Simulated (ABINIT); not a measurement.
# BeTe (F-43m): G0W0 with and without spin-orbit coupling

Is the spin-orbit change of the gap of BeTe (F-43m) the same in DFT and in GW?

Program: ABINIT 10.8.3. Level of theory: PBE and many-body steps on it, plane waves. Results are calculated unless marked as measured.

**The experiments to reproduce.**

- Gap 2.8 eV: absolute (indirect, Gamma to X) gap, second literature value; film (quoted from earlier experiment) (quoted in “The band structure of BeTe - a combined experimental and theoretical study”, 1997, arxiv:cond-mat/9712266).

- Gap 2.7 eV: absolute (indirect, Gamma to X) gap; bulk crystal (quoted from earlier experiment) (quoted in “The band structure of BeTe - a combined experimental and theoretical study”, 1997, arxiv:cond-mat/9712266).

**1. The structure**

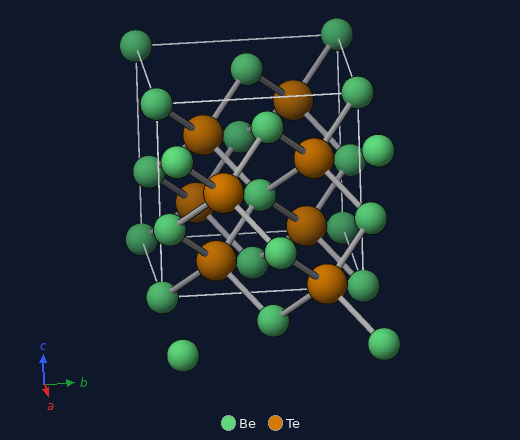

Start, viewed slightly off an axis; beryllium green, tellurium orange. 2×1×1 cells are drawn. This picture shows the conventional cell, with its axes. Bonds to atoms that aren't drawn are left out. Some periodic images of atoms are drawn too.

The cell and positions are those that the Materials Project relaxed with its own functionals (PBE, PBE+U or r2SCAN), kept fixed. Spin-orbit coupling is left out unless a step names it.

**2. Empty states on the mesh, 4×4×4 mesh, 112 bands**

This step: ABINIT 10.8.3; DFT, PBE, plane waves, norm-conserving pseudopotentials.

The sums over transitions need many empty states on a uniform mesh; this step solves for them.

Input file run.abi:

```
acell 3*1.0 Angstrom
rprim 
  -0.000000000000 2.831458787600 2.831458787600
  2.831458787600 0.000000000000 2.831458787600
  2.831458787600 2.831458787600 0.000000000000
ntypat 2
znucl 4 52
natom 2
typat 1 2
xred 
  0.000000000000 0.000000000000 0.000000000000
  0.750000000000 0.750000000000 0.750000000000
pp_dirpath "pseudos"
pseudos "Be.upf, Te.upf"
ecut 49
ngkpt 4 4 4
nshiftk 1
shiftk 0 0 0
kptopt 1
chksymbreak 0
iscf -2
irdden 1
istwfk *1
nband 112
nbdbuf 10
tolwfr 1e-09
nstep 60
prtvol 0
indata_prefix "in"
outdata_prefix "out"
tmpdata_prefix "tmp"
```

On the command line:

```
> OMP_NUM_THREADS=1 mpirun -n 8 abinit run.abi > log
```

Numbers of over 12 decimals in the logs are rounded to 6 here.

Log:

```text
.Version 10.8.3 of ABINIT. v10.8.2 released Aug 2026.

 Symmetries : space group F-4 3 m (#216); Bravais cF (face-center cubic)
[... echo of the input left out ...]
== DATASET  1 ==================================================================
-   mpi_nproc: 8, omp_nthreads: 1 (-1 if OMP is not activated)

--- !DatasetInfo
iteration_state: {dtset: 1, }
dimensions: {natom: 2, nkpt: 8, mband: 112, nsppol: 1, nspinor: 1, nspden: 1, mpw: 5044, }
cutoff_energies: {ecut:  49.0, pawecutdg:  -1.0, }
[...]
3.14553    3.14553    3.23093    3.23093    3.23093    3.25613    3.25613    3.25613
   3.25775    3.25775    3.25775    3.33194    3.34496    3.34519    3.36183    3.37616
 prteigrs : prtvol=0 or 1, do not print more k-points.

== END DATASET(S) ==============================================================
================================================================================

 -outvars: echo values of variables after computation  --------
            nband         112
             nkpt           8
          spgroup         216
 [... the other variables as echoed above ...]

 Calculation completed.
```

It took 36 s on 8 MPI ranks of Arm Neoverse N1, shared host; peak memory 0.63 GiB.

Numbers from this step:

| Quantity | Value |
| --- | --- |
| gap | 2.027 eV |
| k of the valence top | 0, 0, 0 |
| k of the conduction bottom | 0.5, 0.5, 0 |
| least direct gap | 3.644 eV |
| k points computed | 8 |
| lowest point of the top converged band, above the valence top | 76.7690 eV |

On this mesh the gap is 2.027 eV.

The density comes from a self-consistent run that is not shown.

**3. Screening, 4×4×4 mesh, 102 bands, screening to 149.7 eV**

The RPA dielectric matrix is built and inverted for each q.

This step: RPA screening on PBE, plane waves, norm-conserving pseudopotentials.

Changes to run.abi since step 2:

```diff
@@ -20,10 +20,11 @@
 chksymbreak 0
-iscf -2
-irdden 1
 istwfk *1
-nband 112
-nbdbuf 10
-tolwfr 1e-09
-nstep 60
-prtvol 0
+occopt 1
+irdwfk 1
+optdriver 3
+nband 102
+ecuteps 5.5
+inclvkb 0
+awtr 1
+symchi 1
 indata_prefix "in"
```

Log:

```text
.Version 10.8.3 of ABINIT. v10.8.2 released Aug 2026.

 Symmetries : space group F-4 3 m (#216); Bravais cF (face-center cubic)
[... echo of the input left out ...]
== DATASET  1 ==================================================================
-   mpi_nproc: 8, omp_nthreads: 1 (-1 if OMP is not activated)

--- !DatasetInfo
iteration_state: {dtset: 1, }
dimensions: {natom: 2, nkpt: 8, mband: 102, nsppol: 1, nspinor: 1, nspden: 1, mpw: 5044, }
cutoff_energies: {ecut:  49.0, pawecutdg:  -1.0, }
electrons: {nelect:   2.80000000E+01, charge:   0.00000000E+00, occopt:   1.00000000E+00, tsmear:   1.00000000E-02, }

 SCREENING: Calculation of the susceptibility and dielectric matrices

 Based on a program developped by R.W. Godby, V. Olevano, G. Onida, and L. Reining.
 Incorporated in ABINIT by V. Olevano, G.-M. Rignanese, and M. Torrent.
.Using double precision arithmetic ; gwpc =  8

[... cell and pseudopotentials left out ...]
--------------------------------------------------------------------------------

 ==== K-mesh for the wavefunctions ====
 Number of points in the irreducible wedge :     8
[... list of points left out ...]
 Together with 24 symmetry operations and time-reversal symmetry
 yields    64 points in the full Brillouin Zone.

 ==== Q-mesh for the screening function ====
 Number of points in the irreducible wedge :     8
[... list of points left out ...]
 Together with 24 symmetry operations and time-reversal symmetry
 yields    64 points in the full Brillouin Zone.

 setmesh: FFT mesh size selected  =    32x   32x   32
          total number of points  =        32768

 vcoul_init : cutoff-mode = AUXILIARY_FUNCTION
 q-points for optical limit:   1
     1)      0.000010    0.000020    0.000030

- screening: taking advantage of time-reversal symmetry
- Maximum band index for partially occupied states nbvw = 14
- Remaining bands to be divided among processors   nbcw = 88
- Number of bands treated by each node ~11

 Number of electrons calculated from density =   28.0000; Expected =   28.0000
 average of density, n =  0.091390
 r_s =    1.3772
 omega_plasma =   29.1612 [eV]

 calculating chi0 at frequencies [eV] :
  1    0.000000E+00    0.000000E+00
  2    0.000000E+00    2.916124E+01

--------------------------------------------------------------------------------
  q-point number  1        q = ( 0.000000, 0.000000, 0.000000) [r.l.u.]
--------------------------------------------------------------------------------
[... chi0 elements left out ...]
 For q-point:  0.000010 0.000020 0.000030
  dielectric constant =   9.3748
  dielectric constant without local fields =  10.8007

  Average fulfillment of the sum rule on Im[epsilon] for q-point    1 :     64.92  [%]
[... wings left out ...]
  q-point number  2        q = ( 0.250000, 0.000000, 0.000000) [r.l.u.]
--------------------------------------------------------------------------------
[... chi0 elements left out ...]
  Average fulfillment of the sum rule on Im[epsilon] for q-point    2 :     74.94  [%]

 [... 6 further q-points ...]
```

Elapsed: 47 s, on 8 MPI ranks; peak memory 1.5 GiB.

This step gave:

```yaml
eps_infinity_with_local_fields_on_this_mesh_along_the_program_s_q_direction: 9.375
the_same_without_local_fields: 10.80
plasma_frequency: 29.16 eV
plane_waves_in_the_screening_matrix: 169
```

Local fields lower ε∞ by 13 %. On a Γ-centred mesh this coarse the value itself is usually too large, while a short band sum pulls it down.

**4. Scalar-relativistic**

The self-energy is evaluated for the states that the input lists, and the levels follow from it, in one-shot runs by the linearised quasiparticle equation.

This step: G0W0 on PBE, plane waves, norm-conserving pseudopotentials.

Changes to run.abi since step 3:

```diff
@@ -23,8 +23,17 @@
 irdwfk 1
-optdriver 3
+optdriver 4
 nband 102
+gwcalctyp 0
+ecutsigx 49
+symsigma 1
+nkptgw 2
+kptgw 
+  0.0000000000 0.0000000000 0.0000000000
+  0.5000000000 0.5000000000 0.0000000000
+bdgw 
+  12 17
+  13 16
 ecuteps 5.5
-inclvkb 0
-awtr 1
-symchi 1
+irdscr 1
+ppmodel 1
 indata_prefix "in"
```

Log:

```text
.Version 10.8.3 of ABINIT. v10.8.2 released Aug 2026.

 Symmetries : space group F-4 3 m (#216); Bravais cF (face-center cubic)
[... echo of the input left out ...]
== DATASET  1 ==================================================================
-   mpi_nproc: 8, omp_nthreads: 1 (-1 if OMP is not activated)

--- !DatasetInfo
iteration_state: {dtset: 1, }
dimensions: {natom: 2, nkpt: 8, mband: 102, nsppol: 1, nspinor: 1, nspden: 1, mpw: 5044, }
cutoff_energies: {ecut:  49.0, pawecutdg:  -1.0, }
electrons: {nelect:   2.80000000E+01, charge:   0.00000000E+00, occopt:   1.00000000E+00, tsmear:   1.00000000E-02, }

 SIGMA: Calculation of the GW corrections

 Based on a program developped by R.W. Godby, V. Olevano, G. Onida, and L. Reining.
 Incorporated in ABINIT by V. Olevano, G.-M. Rignanese, and M. Torrent.
.Using double precision arithmetic ; gwpc =  8

[... cell and pseudopotentials left out ...]
--------------------------------------------------------------------------------

 ==== K-mesh for the wavefunctions ====
 Number of points in the irreducible wedge :     8
[... list of points left out ...]
 Together with 24 symmetry operations and time-reversal symmetry
 yields    64 points in the full Brillouin Zone.

 ==== Q-mesh for screening function ====
 Number of points in the irreducible wedge :     8
[... list of points left out ...]
 Together with 24 symmetry operations and time-reversal symmetry
 yields    64 points in the full Brillouin Zone.

 vcoul_init : cutoff-mode = AUXILIARY_FUNCTION
 q-points for optical limit:   1
     1)      0.000010    0.000020    0.000030
 setmesh: FFT mesh size selected  =    48x   48x   48
          total number of points  =       110592

 Number of electrons calculated from density =   28.0000; Expected =   28.0000
 average of density, n =  0.091390
 r_s =    1.3772
 omega_plasma =   29.1612 [eV]

 === KS Band Gaps ===
  >>>> For spin  1
   Minimum direct gap =   3.6438 [eV], located at k-point      :   0.0000  0.0000  0.0000
   Fundamental gap    =   2.0272 [eV], Top of valence bands at :   0.0000  0.0000  0.0000
                                       Bottom of conduction at :   0.5000  0.5000  0.0000
 SIGMA fundamental parameters:
 PLASMON POLE MODEL  1
 number of plane-waves for SigmaX                 5029
 number of plane-waves for SigmaC and W            169
 number of plane-waves for wavefunctions          5029
 number of bands                                   102
 number of independent spin polarizations            1
 number of spinorial components                      1
 number of k-points in IBZ                           8
 number of q-points in IBZ                           8
 number of symmetry operations                      24
 number of k-points in BZ                           64
 number of q-points in BZ                           64
 number of frequencies for dSigma/dE                 9
 frequency step for dSigma/dE [eV]                0.25
 number of omega for Sigma on real axis              0
 max omega for Sigma on real axis  [eV]           0.00
 zcut for avoiding poles [eV]                     0.10

 EPSILON^-1 parameters (SCR file):
 dimension of the eps^-1 matrix on file            169
 dimension of the eps^-1 matrix used               169
 number of plane-waves for wavefunctions          5029
 number of bands                                   102
 number of q-points in IBZ                           8
 number of frequencies                               2
 number of real frequencies                          1
 number of imag frequencies                          1

 matrix elements of self-energy operator (all in [eV])

 Perturbative Calculation

--- !SelfEnergy_ee
iteration_state: {dtset: 1, }
kpoint     : [   0.000,    0.000,    0.000, ]
spin       : 1
KS_gap     :    3.644
QP_gap     :    4.640
Delta_QP_KS:    0.996
data: !SigmaeeData |
     Band     E0 <VxcDFT>   SigX SigC(E0)      Z dSigC/dE  Sig(E)    E-E0       E
       12   5.603 -13.365 -15.205   1.043   0.806  -0.240 -14.008  -0.642   4.960
       13   5.603 -13.365 -15.205   1.043   0.806  -0.240 -14.008  -0.642   4.960
       14   5.603 -13.365 -15.205   1.043   0.806  -0.240 -14.008  -0.642   4.960
       15   9.247 -10.410  -5.838  -4.133   0.805  -0.242 -10.057   0.354   9.600
       16   9.247 -10.410  -5.838  -4.133   0.805  -0.242 -10.057   0.354   9.600
       17   9.247 -10.410  -5.838  -4.133   0.805  -0.242 -10.057   0.354   9.600

--- !SelfEnergy_ee
iteration_state: {dtset: 1, }
kpoint     : [   0.500,    0.500,    0.000, ]
spin       : 1
KS_gap     :    4.605
QP_gap     :    5.534
Delta_QP_KS:    0.929
data: !SigmaeeData |
     Band     E0 <VxcDFT>   SigX SigC(E0)      Z dSigC/dE  Sig(E)    E-E0       E
       13   3.025 -11.868 -14.670   1.738   0.793  -0.262 -12.712  -0.844   2.181
       14   3.025 -11.868 -14.670   1.738   0.793  -0.262 -12.712  -0.844   2.181
       15   7.630  -8.950  -5.056  -3.790   0.819  -0.221  -8.865   0.085   7.715
       16   8.313  -9.805  -5.781  -3.820   0.813  -0.230  -9.639   0.166   8.479

== END DATASET(S) ==============================================================
================================================================================

 -outvars: echo values of variables after computation  --------
           etotal      0.0000000000E+00
            nband         102
             nkpt           8
          spgroup         216
 [... the other variables as echoed above ...]

 Calculation completed.
```

The job ended after 9 s (8 MPI ranks; peak memory 1.4 GiB; 70 s of CPU time).

Numbers from this step:

| Item | Value |
| --- | --- |
| G0W0 gap on the points computed | 2.755 eV |
| starting gap on the mesh | 2.027 eV |
| k of the valence top | 0, 0, 0 |
| k of the conduction bottom | 0.5, 0.5, 0 |
| Z at the valence top | 0.806 |
| Z at the conduction bottom | 0.819 |
| least direct G0W0 gap on the computed points | 4.64 eV |

The gap on the mesh goes from 2.03 eV to 2.75 eV, a correction of +0.73 eV.

**5. Empty states on the mesh, 4×4×4 mesh, 224 bands**

This step: DFT, PBE with spin-orbit coupling, plane waves, norm-conserving pseudopotentials.

Changes to run.abi since step 4:

```diff
@@ -15,2 +15,3 @@
 ecut 49
+nspinor 2
 ngkpt 4 4 4
@@ -20,20 +21,10 @@
 chksymbreak 0
+iscf -2
+irdden 1
 istwfk *1
-occopt 1
-irdwfk 1
-optdriver 4
-nband 102
-gwcalctyp 0
-ecutsigx 49
-symsigma 1
-nkptgw 2
-kptgw 
-  0.0000000000 0.0000000000 0.0000000000
-  0.5000000000 0.5000000000 0.0000000000
-bdgw 
-  12 17
-  13 16
-ecuteps 5.5
-irdscr 1
-ppmodel 1
+nband 224
+nbdbuf 20
+tolwfr 1e-09
+nstep 60
+prtvol 0
 indata_prefix "in"
```

Log:

```text
.Version 10.8.3 of ABINIT. v10.8.2 released Aug 2026.

 Symmetries : space group F-4 3 m (#216); Bravais cF (face-center cubic)
[... echo of the input left out ...]
== DATASET  1 ==================================================================
-   mpi_nproc: 8, omp_nthreads: 1 (-1 if OMP is not activated)

--- !DatasetInfo
iteration_state: {dtset: 1, }
dimensions: {natom: 2, nkpt: 8, mband: 224, nsppol: 1, nspinor: 2, nspden: 1, mpw: 5044, }
cutoff_energies: {ecut:  49.0, pawecutdg:  -1.0, }
[...]
3.28830    3.28830    3.28830    3.28830    3.28830    3.28830    3.34409    3.34409
   3.34413    3.34415    3.35927    3.35953    3.37661    3.37739    3.38023    3.38377
 prteigrs : prtvol=0 or 1, do not print more k-points.

== END DATASET(S) ==============================================================
================================================================================

 -outvars: echo values of variables after computation  --------
            nband         224
             nkpt           8
          spgroup         216
 [... the other variables as echoed above ...]

 Calculation completed.
```

It took 4 min on 8 MPI ranks; peak memory 0.88 GiB.

Numbers from this step:

```
gap                                                           : 1.735 eV
k of the valence top                                          : 0, 0, 0
k of the conduction bottom                                    : 0.5, 0.5, 0
least direct gap                                              : 3.319 eV
k points computed                                             : 8
lowest point of the top converged band, above the valence top : 79.3440 eV
```

On this mesh the gap is 1.735 eV.

The density comes from a self-consistent run that is not shown, made with spin-orbit coupling and fully relativistic files.

**6. Screening, 4×4×4 mesh, 204 bands, screening to 149.7 eV**

This step: RPA screening on PBE with spin-orbit coupling, plane waves, norm-conserving pseudopotentials.

Changes to run.abi since step 5:

```diff
@@ -21,10 +21,11 @@
 chksymbreak 0
-iscf -2
-irdden 1
 istwfk *1
-nband 224
-nbdbuf 20
-tolwfr 1e-09
-nstep 60
-prtvol 0
+occopt 1
+irdwfk 1
+optdriver 3
+nband 204
+ecuteps 5.5
+inclvkb 0
+awtr 1
+symchi 1
 indata_prefix "in"
```

Log:

```text
.Version 10.8.3 of ABINIT. v10.8.2 released Aug 2026.

 Symmetries : space group F-4 3 m (#216); Bravais cF (face-center cubic)
[... echo of the input left out ...]
== DATASET  1 ==================================================================
-   mpi_nproc: 8, omp_nthreads: 1 (-1 if OMP is not activated)

--- !DatasetInfo
iteration_state: {dtset: 1, }
dimensions: {natom: 2, nkpt: 8, mband: 204, nsppol: 1, nspinor: 2, nspden: 1, mpw: 5044, }
cutoff_energies: {ecut:  49.0, pawecutdg:  -1.0, }
electrons: {nelect:   2.80000000E+01, charge:   0.00000000E+00, occopt:   1.00000000E+00, tsmear:   1.00000000E-02, }

 SCREENING: Calculation of the susceptibility and dielectric matrices

 Based on a program developped by R.W. Godby, V. Olevano, G. Onida, and L. Reining.
 Incorporated in ABINIT by V. Olevano, G.-M. Rignanese, and M. Torrent.
.Using double precision arithmetic ; gwpc =  8

[... cell and pseudopotentials left out ...]
--------------------------------------------------------------------------------

 ==== K-mesh for the wavefunctions ====
 Number of points in the irreducible wedge :     8
[... list of points left out ...]
 Together with 24 symmetry operations and time-reversal symmetry
 yields    64 points in the full Brillouin Zone.

 ==== Q-mesh for the screening function ====
 Number of points in the irreducible wedge :     8
[... list of points left out ...]
 Together with 24 symmetry operations and time-reversal symmetry
 yields    64 points in the full Brillouin Zone.

 setmesh: FFT mesh size selected  =    32x   32x   32
          total number of points  =        32768

 vcoul_init : cutoff-mode = AUXILIARY_FUNCTION
 q-points for optical limit:   1
     1)      0.000010    0.000020    0.000030

- screening: taking advantage of time-reversal symmetry
- Maximum band index for partially occupied states nbvw = 28
- Remaining bands to be divided among processors   nbcw = 176
- Number of bands treated by each node ~22

 Number of electrons calculated from density =   28.0000; Expected =   28.0000
 average of density, n =  0.091390
 r_s =    1.3772
 omega_plasma =   29.1612 [eV]

 calculating chi0 at frequencies [eV] :
  1    0.000000E+00    0.000000E+00
  2    0.000000E+00    2.916124E+01

--------------------------------------------------------------------------------
  q-point number  1        q = ( 0.000000, 0.000000, 0.000000) [r.l.u.]
--------------------------------------------------------------------------------
[... chi0 elements left out ...]
 For q-point:  0.000010 0.000020 0.000030
  dielectric constant =   9.4480
  dielectric constant without local fields =  10.8474

  Average fulfillment of the sum rule on Im[epsilon] for q-point    1 :     60.49  [%]
[... wings left out ...]
  q-point number  2        q = ( 0.250000, 0.000000, 0.000000) [r.l.u.]
--------------------------------------------------------------------------------
[... chi0 elements left out ...]
  Average fulfillment of the sum rule on Im[epsilon] for q-point    2 :     72.26  [%]

 [... 6 further q-points ...]
```

The job ended after 8.2 min (8 MPI ranks; peak memory 4.3 GiB).

This step gave:

| Property | Result |
| --- | --- |
| ε∞ with local fields, on this mesh, along the program's q direction | 9.448 |
| the same without local fields | 10.85 |
| plasma frequency | 29.16 eV |
| plane waves in the screening matrix | 169 |

[end of part 1 of 2]

[Paths, hosts, dates, memory and timing lines, banners, echoed tables and standing remarks are left out of the program output.]

[Logs are printed without paths, hosts, clocks, repeated set-up lines and the standing remarks that a program may print on its own settings, such as how far it seeks lower states.]

[Runs of the session that timed out or met a known fault of the program may be left out.]

[Hosts, paths, dates, database ids (printed as entryN), source tags and the programs' standing remarks are cut or masked in the printed files.]

[G0W0 gaps are taken among the corrected bands and points alone; a level outside them can change the order at an edge.]

[Where the unnamed code stands beside ABINIT at settings called matched, ABINIT's density can come from a denser mesh and the files from another edition; pairs whose starting gaps differed by over 0.03 eV were left out, so agreement reads better than it is.]
